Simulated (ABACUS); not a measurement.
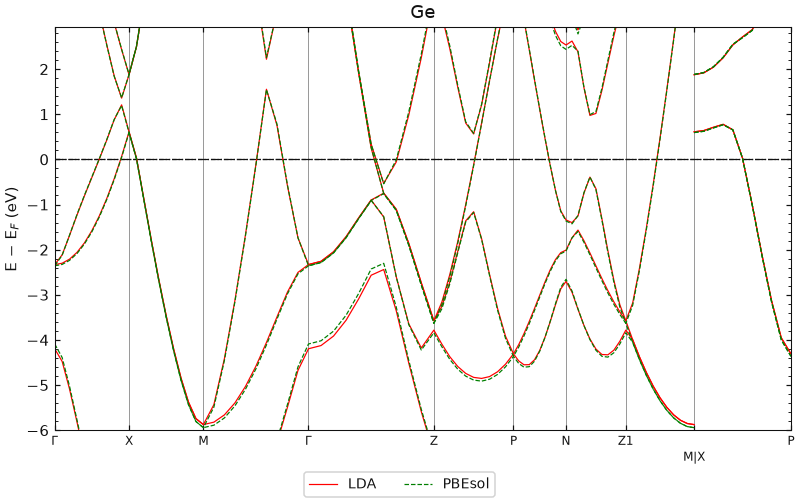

Band structures of Ge, space group I4_1/amd (No. 141), 2 atoms in the primitive cell (a = 5.149 Å, c = 2.795 Å (tetragonal axes)), by two methods on the same cell. Each is counted from its own Fermi level.

What changes from one method to the other?

Answer. Both give a metal. Levels within 1 eV of the Fermi level differ by 0.01 eV on average and by 0.05 eV at most (between Γ and Z).

Settings. LDA: PseudoDojo NC SR 0.4.1 LDA stringent, no spin polarisation, no spin-orbit coupling, 1687 eV cutoff, Fermi-Dirac smearing of 0.05 eV (ABACUS). PBEsol: PseudoDojo NC SR 0.4 PBEsol stringent, no spin polarisation, no spin-orbit coupling, 1687 eV cutoff, Fermi-Dirac smearing of 0.05 eV (ABACUS).

In reduced coordinates of the cell that was run, X is (0, 0, 0.5), M is (−0.5, 0.5, 0.5), Z is (0.324, 0.324, −0.324), P is (0.25, 0.25, 0.25), N is (0, 0.5, 0) and Z1 is (−0.324, 0.676, 0.324). The density is read from an earlier self-consistent run, whose mesh may be coarse. This isn't the form of Ge at room conditions, which is diamond.

Of two timed runs behind this (inputs of 2 atoms), the shorter took 21 s of wall time and the longer 23 s, on 4 MPI ranks of Intel Xeon Platinum 8488C (Sapphire Rapids). Launch command: `OMP_NUM_THREADS=1 mpirun -np 4 abacus > log`. The hosts were shared, so the times are rough.
